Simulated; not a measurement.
## Collinear magnetic orders of RbVF3

Wanted: the moments of RbVF3 and the energy of each order that was tried.

Program: an electronic-structure code. Level of theory: PBEsol with U = 3.2 eV on V d; plane-wave spin-polarised DFT, collinear, PAW, self-consistent single point; PAW set soft_1. Results are calculated unless marked as measured.

## (1) Starting point

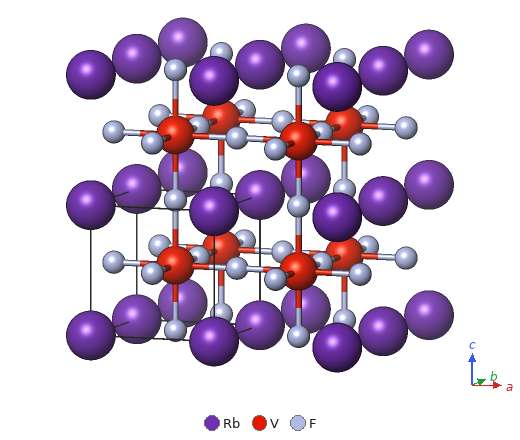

Start, viewed slightly off an axis; rubidium purple, vanadium red, fluorine light blue. 2×2×2 cells are drawn. Some periodic images of atoms are drawn too.

Coordinates:

```cif
data_structure
_symmetry_space_group_name_H-M 'P 1'
_symmetry_Int_Tables_number 1
_cell_length_a 4.1820
_cell_length_b 4.1820
_cell_length_c 4.1820
_cell_angle_alpha 90.000
_cell_angle_beta 90.000
_cell_angle_gamma 90.000
_cell_volume 73.14
loop_
_atom_site_label
_atom_site_type_symbol
_atom_site_fract_x
_atom_site_fract_y
_atom_site_fract_z
_atom_site_occupancy
Rb1 Rb 0.00000 0.00000 0.00000 1
V2 V 0.50000 0.50000 0.50000 1
F3 F 0.50000 0.50000 0.00000 1
F4 F 0.00000 0.50000 0.50000 1
F5 F 0.50000 0.00000 0.50000 1
```

## (2) Order 1, typed as ferro +

The density is converged from the given moments; the state reached depends on that start.

All moments start parallel, the simplest order.

input.yaml reads:

```yaml
crystal:
  lattice:
    - [4.182, 0.0, 0.0]
    - [0.0, 4.182, 0.0]
    - [0.0, 0.0, 4.182]
  atoms:
    - { symbol: Rb, position: [0.0, 0.0, 0.0] }
    - { symbol: V, position: [0.5, 0.5, 0.5], spin: 2.0 }
    - { symbol: F, position: [0.5, 0.5, 0.0] }
    - { symbol: F, position: [0.0, 0.5, 0.5] }
    - { symbol: F, position: [0.5, 0.0, 0.5] }
magnetization:
  spin_polarized: true
kpoints:
  mp_grid: { grid: [8, 8, 8] }
hamiltonian:
  xc: pbesol
  hubbard:
    sites: [{ species: V, l: d, u_eff: 3.2 }]
    projectors: ortho-atomic
  pseudopotentials: { kind: paw, paw: { folder: soft_1 }, xc_functional: pbe }
scf:
  occupations: { method: fermi_dirac, width: 0.05 }
checkpoint:
  write: ground.run
  compress: false
  write_wavefunctions: false
  write_every: 100000
```

Command:

```
$ dft run input.yaml --threads 4 --pin off --max-ram 8192MiB --backend cpu --events-out ev --progress --plain --runs-dir out
```

Numbers of over 12 decimals in the logs are rounded to 6 here.

The program printed:

```text
Engine: dft, x86_64-unknown-linux-gnu
Pseudopotentials: kind: paw
Pseudopotential: Rb, paw, valence charge 9, recommended cutoff 420 eV (normal), soft_1/Rb.paw
Pseudopotential: V, paw, valence charge 13, recommended cutoff 420 eV (normal), soft_1/V.paw
Pseudopotential: F, paw, valence charge 7, recommended cutoff 420 eV (normal), soft_1/F.paw
Functional definition: PBEsol
  exchange = pbesol_x
  correlation = pbesol_c
Crystal: 5 atoms, lattice volume = 73.140 Å³
Basis set: ecut = 420 eV, 1365 PW (Γ)
Bands: 28, of which v1, the nominal top of the filled ones, is band 22 counted from 1 (21 counted from 0)
Symmetry: 48 space group operations
Space group: Pm-3m (ITA 221), of the structure as read, at distance tolerance 4.2e-5 Å
Magnetic group: BNS 221.92 (UNI 1594), of the structure as read, at distance tolerance 4.2e-5 Å
k-points: 35 of 512
Non-local potential: Rb, projectors of the file, l = 0: 3, l = 1: 2, l = 2: 2
Non-local potential: V, projectors of the file, l = 0: 3, l = 1: 2, l = 2: 3, l = 3: 1
Non-local potential: F, projectors of the file, l = 0: 2, l = 1: 2, l = 2: 1
PAW form: soft (Blöchl's): semilocal exchange-correlation on the pseudo side does not see the compensation charge
PAW frozen core: Rb, regenerated for the run's functional, and the local potential with it (the file was generated under x = pbe(κ = 0.804, μ = 0.219515), c = pbe(β = 0.066725))
PAW frozen core: V, regenerated for the run's functional, and the local potential with it (the file was generated under x = pbe(κ = 0.804, μ = 0.219515), c = pbe(β = 0.066725))
PAW frozen core: F, regenerated for the run's functional, and the local potential with it (the file was generated under x = pbe(κ = 0.804, μ = 0.219515), c = pbe(β = 0.066725))
PAW one-centre angular grid: Rb, 110 points (default); XC on 64 Gauss nodes
PAW one-centre angular grid: V, 590 points (default); XC on 64 Gauss nodes
PAW one-centre angular grid: F, 110 points (default); XC on 64 Gauss nodes
Initial density: superposition of atomic densities (chi_scale 0.1, normalization cell, long waves kept (reshape's long-wave potential 0.00 eV rms))
Starting moments: Σ|m| = 2 μB on 1 of 5 sites
Initial wavefunctions: pseudopotential atomic-orbital guess
Functional: x = pbesol(κ = 0.804, μ = 0.123457), c = pbesol(β = 0.046)
SCF iter   1: F=—  HF=-8515.116394 eV  |F-HF|=—  |Δ(HF+E_count)|=         —  Δρ=1.85e-1 (↑1.85e-1 ↓1.23e-1)  dr2=6.52e1  dr2_m=1.46e0  M=3.012 μB ∫|m|=3.392 μB  β_m=1.00  ethr=3.10e-3  ⟨swp⟩=6.3  Hψ=8165  notcnv=0
preconditioner: auto → Kerker (q_TF=auto, 2.497 Å⁻¹)  [metal: Δε(μ)=0.018 eV  Ē_g=11.298 eV  σ=0.050 eV  W_gap=0.09  n_scr=18 (ndim 8)  ℏωp=24.9 eV  f_vac=0.000  D(μ)=4.90/eV (n_scr^D=56)]
spin=Collinear: Kerker preconditioning applied to the charge; magnetization (m = ρ↑ − ρ↓) channel mixes plain (no charge-response kernel on spin).
SCF iter   2: F=—  HF=-8506.349704 eV  |F-HF|=—  |Δ(HF+E_count)|=    8.77e0  Δρ=3.82e-2 (↑3.82e-2 ↓2.42e-2)  dr2=2.36e0  dr2_m=1.76e-1  M=3.000 μB ∫|m|=3.149 μB  β_m=1.00  ethr=3.10e-3  ⟨swp⟩=3.8  Hψ=4986  notcnv=0  defer=94
preconditioner: auto → Resta (q_TF=auto, 2.497 Å⁻¹)  ε∞=4.3  [insulator: Δε(μ)=0.191 eV  Ē_g=13.735 eV  σ=0.050 eV  W_gap=0.73  n_scr=18 (ndim 8)  ℏωp=24.9 eV  f_vac=0.000  D(μ)=0.30/eV (n_scr^D=0)  ε∞_Penn≈4.3]
spin=Collinear: Resta preconditioning applied to the charge; magnetization (m = ρ↑ − ρ↓) channel mixes plain (no charge-response kernel on spin).
SCF iter   3: F=—  HF=-8506.809183 eV  |F-HF|=—  |Δ(HF+E_count)|=   4.59e-1  Δρ=2.24e-2 (↑2.24e-2 ↓1.62e-2)  dr2=9.86e-1  dr2_m=1.73e-2  M=3.000 μB ∫|m|=3.113 μB  β_m=1.00  ethr=3.10e-3  ⟨swp⟩=2.3  Hψ=2870  notcnv=0  defer=91
SCF iter   4: F=—  HF=-8506.921900 eV  |F-HF|=—  |Δ(HF+E_count)|=   1.13e-1  Δρ=7.68e-3 (↑7.68e-3 ↓5.54e-3)  dr2=6.79e-2  dr2_m=3.28e-3  M=3.000 μB ∫|m|=3.083 μB  β_m=0.30  ethr=2.29e-3  ⟨swp⟩=3.3  Hψ=4089  notcnv=0  defer=96
SCF iter   5: F=—  HF=-8507.140251 eV  |F-HF|=—  |Δ(HF+E_count)|=   2.18e-1  Δρ=4.35e-3 (↑4.35e-3 ↓2.97e-3)  dr2=2.18e-2  dr2_m=1.59e-3  M=3.000 μB ∫|m|=3.077 μB  β_m=0.30  ethr=1.58e-4  ⟨swp⟩=2.4  Hψ=3095  notcnv=0  defer=92
Mixer restart at iter 5: flushing history
spin-set hold released at iteration 5 (site moments contracting): the magnetisation degrees of freedom join the quasi-Newton model from the next iteration; the mixer history was flushed
SCF iter   6: F=—  HF=-8507.249730 eV  |F-HF|=—  |Δ(HF+E_count)|=   1.09e-1  Δρ=3.29e-3 (↑3.29e-3 ↓2.27e-3)  dr2=1.32e-2  dr2_m=9.47e-4  M=3.000 μB ∫|m|=3.072 μB  β_m=0.65  ethr=5.07e-5  ⟨swp⟩=1.6  Hψ=2131  notcnv=0  defer=92
SCF iter   7: F=—  HF=-8507.360586 eV  |F-HF|=—  |Δ(HF+E_count)|=   1.11e-1  Δρ=5.12e-4 (↑5.12e-4 ↓4.38e-4)  dr2=5.10e-4  dr2_m=5.94e-5  M=3.000 μB ∫|m|=3.057 μB  β_m=0.82  ethr=3.07e-5  ⟨swp⟩=2.5  Hψ=3596  notcnv=0  defer=98
SCF iter   8: F=—  HF=-8507.360860 eV  |F-HF|=—  |Δ(HF+E_count)|=   2.74e-4  Δρ=2.04e-4 (↑1.61e-4 ↓2.04e-4)  dr2=8.11e-5  dr2_m=4.92e-6  M=3.000 μB ∫|m|=3.056 μB  β_m=0.91  ethr=1.19e-6  ⟨swp⟩=2.0  Hψ=2929  notcnv=0  defer=104
SCF iter   9: F=—  HF=-8507.360917 eV  |F-HF|=—  |Δ(HF+E_count)|=   5.75e-5  Δρ=1.44e-4 (↑1.44e-4 ↓1.31e-4)  dr2=3.03e-5  dr2_m=1.76e-7  M=3.000 μB ∫|m|=3.055 μB  β_m=0.76  ethr=1.89e-7  ⟨swp⟩=2.0  Hψ=3100  notcnv=0  defer=104
SCF iter  10: F=—  HF=-8507.360911 eV  |F-HF|=—  |Δ(HF+E_count)|=   6.39e-6  Δρ=2.70e-5 (↑2.70e-5 ↓1.98e-5)  dr2=1.18e-6  dr2_m=5.66e-8  M=3.000 μB ∫|m|=3.055 μB  β_m=0.81  ethr=7.04e-8  ⟨swp⟩=2.0  Hψ=3002  notcnv=0  defer=104
iter 11 met the thresholds in force, and the SCF goes on: an eigenvalue changes by 0.58 meV, over its tolerance of 0.50 meV (output.eigenvalues, Limitations)
SCF iter  11: F=-8507.360911 eV  HF=-8507.360911 eV  |F-HF|=2.19e-8  |Δ(HF+E_count)|=   2.79e-7  Δρ=6.05e-6 (↑6.05e-6 ↓4.01e-6)  dr2=2.65e-8  dr2_m=7.68e-9  M=3.000 μB ∫|m|=3.055 μB  β_m=0.90  ethr=2.33e-10  ⟨swp⟩=6.9  Hψ=7901  notcnv=0
iter 12 met the thresholds in force, and the SCF goes on: an eigenvalue changes by 0.21 meV, over its tolerance of 0.07 meV (output.eigenvalues, Limitations)
SCF iter  12: F=-8507.360911 eV  HF=-8507.360911 eV  |F-HF|=4.99e-9  |Δ(HF+E_count)|=   3.45e-8  Δρ=2.49e-6 (↑2.49e-6 ↓2.09e-6)  dr2=6.04e-9  dr2_m=1.09e-9  M=3.000 μB ∫|m|=3.055 μB  β_m=1.00  ethr=6.15e-11  ⟨swp⟩=1.0  Hψ=5586  notcnv=0
Mixer restart at iter 12: flushing history
SCF iter  13: F=-8507.360911 eV  HF=-8507.360911 eV  |F-HF|=1.00e-8  |Δ(HF+E_count)|=   3.15e-9  Δρ=3.00e-6 (↑3.00e-6 ↓1.55e-6)  dr2=9.31e-9  dr2_m=4.92e-10  M=3.000 μB ∫|m|=3.055 μB  ethr=1.40e-11  ⟨swp⟩=1.0  Hψ=5595  notcnv=0
SCF 1 converged in 13 iterations: F = -8507.360911 eV  dr2 = 9.31e-9
  greatest PAW one-centre occupation: 0.999 electrons in one spin orbital (limit 2), on the V atom at site 1 (counted from 0), in its partial waves of l = 0
SCF converged after 13 iterations
an eigenvalue changed by more than its tolerance at an iteration that met the thresholds in force, so the SCF went on 2 times, its first undamped step at iteration 12: the last check found none over its tolerance
Magnetization: 3.0000 μB (23.0000 up, 20.0000 down)
Absolute magnetization: 3.0586 μB (∫|ρ↑−ρ↓|, with the PAW one-centre terms)
Spin contamination: 0.0041 ħ² per cell (⟨S²⟩ above its minimum at these occupations)
Per-site moments (μB) at R_I (Å): [(0.00355171, 1.219812), (2.248899, 0.862538), (0.018749, 0.862538), (0.018749, 0.862538), (0.018749, 0.862538)]
Free energy (F): -8507.360911 eV
Harris-Foulkes:  -8507.360911 eV  (|F-HF|=1.00e-8)
Internal energy: -8507.360911 eV  (E = F + TS)
E sigma→0 (E₀):  -8507.360911 eV
Fermi energy:    9.134284 eV
--- Per-component energies (eV) ---
  E_band       = -368.008074
  E_kinetic    = 1070.475224
  E_local      = -3785.055899  (includes V_loc(G=0)·N_el)
  E_nonlocal   = 541.003259
  E_hartree    = 1426.240880
  E_xc         = -463.822882
  E_vxc        = -566.359841  (∫ρ·V_xc dr)
  E_hubbard    = 0.739523  (on-site DFT+U / exact-exchange correction)
  E_vhub       = -4.095721  (the Hubbard potential's part of the band-sum identity)
  E_paw        = -4270.915879  (= ΣΔE_a)
  E_vpaw       = -476.465706  (= ΣTr[D̂ρ^β])
  E_aug_tail   = 0.002325  (compensation charges beyond the density's cutoff)
  E_ewald      = -3026.428141
  E_core_change = 0.400679  (= ΣΔE_core)
  E_smearing   = -0.000000  (= −TS)
  E_closure    = -0.000000  (closes the sum)
  Σ components = -8507.360911   (vs F -8507.360911, Δ=0.00e0)
Occupation matrices written to <dir>
```

Wall time 5.5 s (4 threads of Intel Xeon Platinum 8488C (Sapphire Rapids), shared host); peak memory 0.5 GiB.

Reading the cycles: dr2 is the Hartree energy of the density residual (eV), the measure of convergence; HF is the Harris–Foulkes estimate of the energy, which meets the free energy F at convergence.

Site moment by atom:

```tsv
atom	site moment (μB)
Rb1	0.00
V2	2.25
F3	0.02
F4	0.02
F5	0.02
```

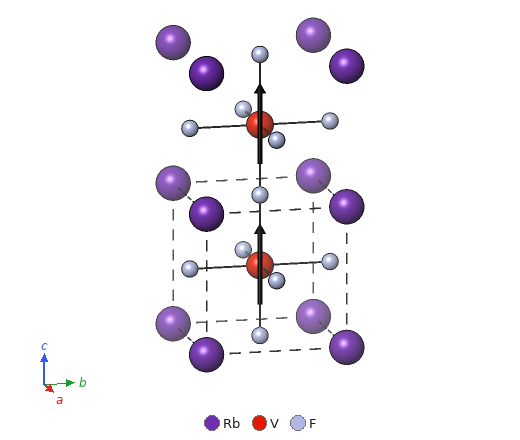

Site moment as arrows, the longest 2.25 μB. Up and down stand for the sign. Arrows give size and sign along the axis of quantisation, drawn up and down the page. 1×1×2 cells are drawn. Some periodic images of atoms are drawn too.

The run ends ferromagnetic, with moments up to 2.25 μB.

## (3) Order 2, typed as antiferro q=(1/2,1/2,1/2) +−

Wavevectors q are in fractions of the reciprocal vectors of the first cell as typed.

Opposed moments come next; the k mesh has the same density, so that energies compare.

The shells start from the occupation matrices of the lowest run so far, in the hope that the orders share one orbital state.

The cell is doubled to 10 atoms to hold this order.

input.yaml reads:

```yaml
crystal:
  lattice:
    - [8.364, 0.0, 0.0]
    - [4.182, 4.182, 0.0]
    - [4.182, 0.0, 4.182]
  atoms:
    - { symbol: Rb, position: [0.0, 0.0, 0.0] }
    - { symbol: Rb, position: [0.5, 0.0, 0.0] }
    - { symbol: V, position: [0.75, 0.5, 0.5], spin: 2.0 }
    - { symbol: V, position: [0.25, 0.5, 0.5], spin: -2.0 }
    - { symbol: F, position: [0.0, 0.5, 0.0] }
    - { symbol: F, position: [0.5, 0.5, 0.0] }
    - { symbol: F, position: [0.5, 0.5, 0.5] }
    - { symbol: F, position: [0.0, 0.5, 0.5] }
    - { symbol: F, position: [0.0, 0.0, 0.5] }
    - { symbol: F, position: [0.5, 0.0, 0.5] }
magnetization:
  spin_polarized: true
kpoints:
  mp_grid: { grid: [4, 8, 8] }
hamiltonian:
  xc: pbesol
  hubbard:
    occupation_matrices:
      a1_more:
        matrix:
          - [0.1065, 0.0, 0.0, 0.0, 0.0]
          - [0.0, 0.9966, 0.0, 0.0, 0.0]
          - [0.0, 0.0, 0.9966, 0.0, 0.0]
          - [0.0, 0.0, 0.0, 0.1065, 0.0]
          - [0.0, 0.0, 0.0, 0.0, 0.9966]
      a1_less:
        matrix:
          - [0.0892, 0.0, 0.0, 0.0, 0.0]
          - [0.0, 0.0343, 0.0, 0.0, 0.0]
          - [0.0, 0.0, 0.0343, 0.0, 0.0]
          - [0.0, 0.0, 0.0, 0.0892, 0.0]
          - [0.0, 0.0, 0.0, 0.0, 0.0343]
    sites:
      - { site: 2, l: d, u_eff: 3.2, starting_ns: [{ spin: up, occupation_matrix: a1_more }, { spin: down, occupation_matrix: a1_less }] }
      - { site: 3, l: d, u_eff: 3.2, starting_ns: [{ spin: up, occupation_matrix: a1_less }, { spin: down, occupation_matrix: a1_more }] }
    projectors: ortho-atomic
  pseudopotentials: { kind: paw, paw: { folder: soft_1 }, xc_functional: pbe }
scf:
  occupations: { method: fermi_dirac, width: 0.05 }
  lower_state_search: "off"
checkpoint:
  write: ground.run
  compress: false
  write_wavefunctions: false
  write_every: 100000
```

The program printed:

```text
[...]
Crystal: 10 atoms, lattice volume = 146.279 Å³
Basis set: ecut = 420 eV, 2837 PW (Γ)
Bands: 55, of which v1, the nominal top of the filled ones, is band 43 counted from 1 (42 counted from 0)
Symmetry: 48 space group operations
[...]
k-points: 19 of 256
[...]
Starting moments: Σ|m| = 4 μB on 2 of 10 sites
Starting magnetic order: antiferromagnet; a translation exchanges its spin sublattices: spin-degenerate at every k-point
[...]
SCF iter   1: F=—  HF=-17031.316698 eV  |F-HF|=—  |Δ(HF+E_count)|=         —  Δρ=1.38e-1 (↑1.38e-1 ↓1.38e-1)  dr2=9.74e1  dr2_m=1.70e0  M=0.000 μB ∫|m|=5.752 μB  β_m=1.00  ethr=3.10e-3  ⟨swp⟩=6.1  Hψ=3883  notcnv=0  defer=2
[...]
SCF iter  11: F=-17014.788003 eV  HF=-17014.788003 eV  |F-HF|=2.78e-9  |Δ(HF+E_count)|=  8.00e-11  Δρ=1.44e-6 (↑1.44e-6 ↓1.44e-6)  dr2=2.29e-8  dr2_m=3.18e-11  M=0.000 μB ∫|m|=6.029 μB  ethr=1.16e-10  ⟨swp⟩=10.2  Hψ=3665  notcnv=0
SCF 1 converged in 11 iterations: F = -17014.788003 eV  dr2 = 2.29e-8
[...]
SCF converged after 11 iterations
Magnetization: 0.0000 μB (43.0000 up, 43.0000 down)
Absolute magnetization: 6.0206 μB (∫|ρ↑−ρ↓|, with the PAW one-centre terms)
[...]
Per-site moments (μB) at R_I (Å): [(-2.445507059766804e-16, 1.219812), (2.445507059766805e-16, 1.219812), (2.245983, 0.862537), (-2.245983, 0.862538), (3.9272201566941773e-17, 0.862538), (-3.927220156694174e-17, 0.862538), (-2.4521750327250286e-16, 0.862538), (2.1156173766181538e-16, 0.862537), (-2.2746811948780873e-17, 0.862538), (2.2746811948780697e-17, 0.862538)]
Free energy (F): -17014.788003 eV
[...]
Internal energy: -17014.788003 eV  (E = F + TS)
E sigma→0 (E₀):  -17014.788003 eV
Fermi energy:    9.028793 eV
[...]
--- Specified on-site occupations, and those of the state reported ---
  electrons in the specified blocks: 6.9682 specified, 6.9807 found
  site 3 (l=d) ↑: largest change of an orbital's occupation 0.0030; electrons 0.2813 specified, 0.2864 found; spectral distance 0.0058
  site 2 (l=d) ↓: largest change of an orbital's occupation 0.0030; electrons 0.2813 specified, 0.2864 found; spectral distance 0.0058
[...]
Occupation matrices written to <dir>
```

It took 2.6 s on 4 threads; peak memory 0.73 GiB; 9.4 s of CPU time.

Site moment by atom:

```tsv
atom	site moment (μB)
Rb1	0.00
Rb2	0.00
V3	2.25
V4	-2.25
F5	0.00
F6	0.00
F7	0.00
F8	0.00
F9	0.00
F10	0.00
```

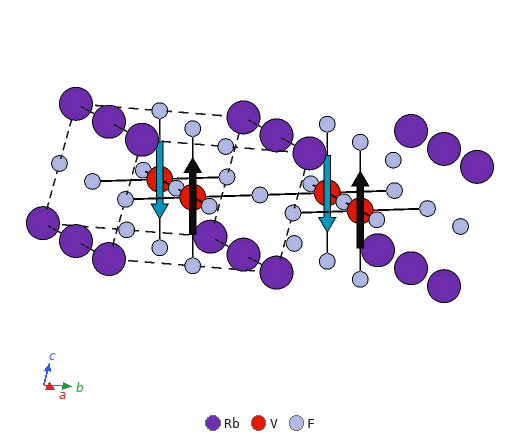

Site moment as arrows, the longest 2.25 μB. Up and down stand for the sign. Arrows give size and sign along the axis of quantisation, drawn up and down the page. The two directions have two colours. 1×2×1 cells are drawn. Some periodic images of atoms are drawn too.

The run ends antiferromagnetic, with moments up to 2.25 μB, 6.62 meV an atom below the first run in free energy.

## (4) Order 3, typed as antiferro q=(0,0,1/2) +−

A self-consistent run from these starting moments shows which magnetic state they lead to.

The shells start from the occupation matrices of the lowest run so far, in the hope that the orders share one orbital state.

This order needs a doubled cell of 10 atoms.

This run holds the same structure in another cell (a 8.364 → 4.182 Å, b 5.914 → 4.182 Å, c 5.914 → 8.364 Å, α 60.0 → 90.0°, β 45.0 → 90.0°, γ 45.0 → 90.0°).

input.yaml reads:

```yaml
crystal:
  lattice:
    - [4.182, 0.0, 0.0]
    - [0.0, 4.182, 0.0]
    - [0.0, 0.0, 8.364]
  atoms:
    - { symbol: Rb, position: [0.0, 0.0, 0.0] }
    - { symbol: Rb, position: [0.0, 0.0, 0.5] }
    - { symbol: V, position: [0.5, 0.5, 0.25], spin: 2.0 }
    - { symbol: V, position: [0.5, 0.5, 0.75], spin: -2.0 }
    - { symbol: F, position: [0.5, 0.5, 0.0] }
    - { symbol: F, position: [0.5, 0.5, 0.5] }
    - { symbol: F, position: [0.0, 0.5, 0.25] }
    - { symbol: F, position: [0.0, 0.5, 0.75] }
    - { symbol: F, position: [0.5, 0.0, 0.25] }
    - { symbol: F, position: [0.5, 0.0, 0.75] }
magnetization:
  spin_polarized: true
kpoints:
  mp_grid: { grid: [8, 8, 4] }
hamiltonian:
  xc: pbesol
  hubbard:
    occupation_matrices:
      a1_more:
        matrix:
          - [0.1088, 0.0, 0.0, 0.0, 0.0]
          - [0.0, 0.9954, 0.0, 0.0, 0.0]
          - [0.0, 0.0, 0.9954, 0.0, 0.0]
          - [0.0, 0.0, 0.0, 0.1088, 0.0]
          - [0.0, 0.0, 0.0, 0.0, 0.9954]
      a1_less:
        matrix:
          - [0.0873, 0.0, 0.0, 0.0, 0.0]
          - [0.0, 0.0373, 0.0, 0.0, 0.0]
          - [0.0, 0.0, 0.0373, 0.0, 0.0]
          - [0.0, 0.0, 0.0, 0.0873, 0.0]
          - [0.0, 0.0, 0.0, 0.0, 0.0373]
    sites:
      - { site: 2, l: d, u_eff: 3.2, starting_ns: [{ spin: up, occupation_matrix: a1_more }, { spin: down, occupation_matrix: a1_less }] }
      - { site: 3, l: d, u_eff: 3.2, starting_ns: [{ spin: up, occupation_matrix: a1_less }, { spin: down, occupation_matrix: a1_more }] }
    projectors: ortho-atomic
  pseudopotentials: { kind: paw, paw: { folder: soft_1 }, xc_functional: pbe }
scf:
  occupations: { method: fermi_dirac, width: 0.05 }
  lower_state_search: "off"
checkpoint:
  write: ground.run
  compress: false
  write_wavefunctions: false
  write_every: 100000
```

The program printed:

```text
[...]
Crystal: 10 atoms, lattice volume = 146.279 Å³
Basis set: ecut = 420 eV, 2787 PW (Γ)
Bands: 55, of which v1, the nominal top of the filled ones, is band 43 counted from 1 (42 counted from 0)
Symmetry: 16 space group operations
[...]
k-points: 45 of 256
[...]
Starting moments: Σ|m| = 4 μB on 2 of 10 sites
[...]
Free energy (F): -17014.743630 eV
[...]
Internal energy: -17014.743630 eV  (E = F + TS)
E sigma→0 (E₀):  -17014.743630 eV
Fermi energy:    9.189905 eV
[...]
--- Specified on-site occupations, and those of the state reported ---
  electrons in the specified blocks: 6.9806 specified, 6.9725 found
[...]
Occupation matrices written to <dir>
[key lines of the parts left out:]
SCF converged after 11 iterations
Magnetization: 0.0000 μB (43.0000 up, 43.0000 down)
```

It took 5.2 s on 4 threads; peak memory 0.93 GiB; 19 s of CPU time.

Site moment by atom:

```tsv
atom	site moment (μB)
Rb1	0.00
Rb2	0.00
V3	2.25
V4	-2.25
F5	0.00
F6	0.00
F7	0.02
F8	-0.02
F9	0.02
F10	-0.02
```

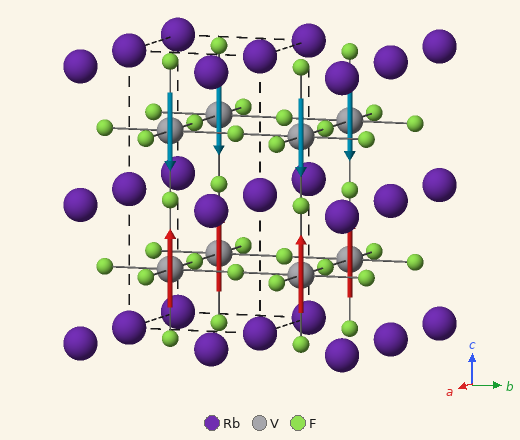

Site moment as arrows, the longest 2.25 μB. Up and down stand for the sign. Arrows give size and sign along the axis of quantisation, drawn up and down the page. The two directions have two colours. 2×2×1 cells are drawn. Some periodic images of atoms are drawn too.

The run ends antiferromagnetic, with moments up to 2.25 μB, 2.18 meV an atom below the first run in free energy.

[end of part 1 of 2]

[Logs and program files are shortened in this print: banners, set-up blocks, solver, clock and traceback lines can be left out without a mark of their own.]

[Logs are printed without paths, hosts, clocks, repeated set-up lines and the standing remarks that a program may print on its own settings, such as how far it seeks lower states.]

[Hosts, paths, dates, database ids (printed as entryN), source tags and the programs' standing remarks are cut or masked in the printed files.]

[Where a cell is said to come from a database of computed structures, the database is the Materials Project.]
